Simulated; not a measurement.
```xyz
2
Lattice="2.8303 0.0000 0.0000 0.0000 2.8303 0.0000 0.0000 0.0000 3.8263" Properties=species:S:1:pos:R:3 pbc="T T T"
Nb    0.0000    0.0000    0.0000
Rh    1.4151    1.4151    1.9131
```

Space group P4/mmm; computed without spin polarisation.

The calculation used an electronic-structure code, DFT, PBEsol, PAW with the program's default frozen-core files, scalar-relativistic; relaxation of cell and atoms.

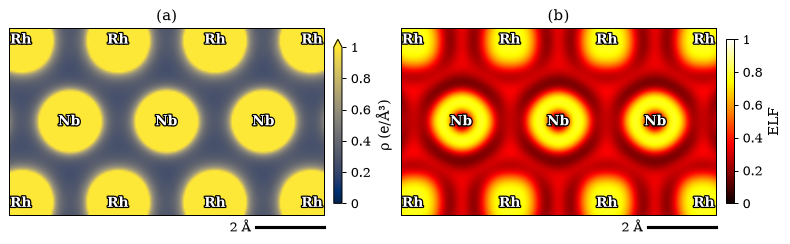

NbRh. (a) valence pseudo-density; (b) ELF on the (011̄) plane of the conventional cell.

In a PAW calculation such maps are meaningful between the atoms, not at the nuclei.

Describe what can be read from this map.

The plane passes through Nb and Rh nuclei. Nb–Rh (2.77 Å): the density is about 0.33 e/Å³ at the midpoint; the ELF is about 0.25 at the midpoint: no shared electron pair shows on this line. Nb–Nb (2.83 Å): the density is about 0.31 e/Å³ at the midpoint; the ELF is about 0.30 at the midpoint; no shared electron pair shows on this line. Rh–Rh (2.83 Å): ρ is about 0.32 e/Å³ halfway; the ELF is about 0.30 at the midpoint. Between the atoms the lowest density in this plane is 0.26 e/Å³. The features right at Nb and Rh lie inside the PAW spheres, where the map follows smoothed inner orbitals and isn't to be read closely.

Does the calculation give a band gap?

It is metallic or semimetallic at this level of theory: no gap opens.

Time and hardware: the PBEsol relaxation behind this (2 atoms in its input) took 34 s on one thread of Intel Xeon Platinum 8488C (Sapphire Rapids), with a peak memory of 0.52 GiB. The command was `dft run input.yaml --threads 1 --pin off --max-ram 2048MiB --backend cpu --events-out ev --progress --plain --runs-dir out`. The host was shared, and the program was a development build.
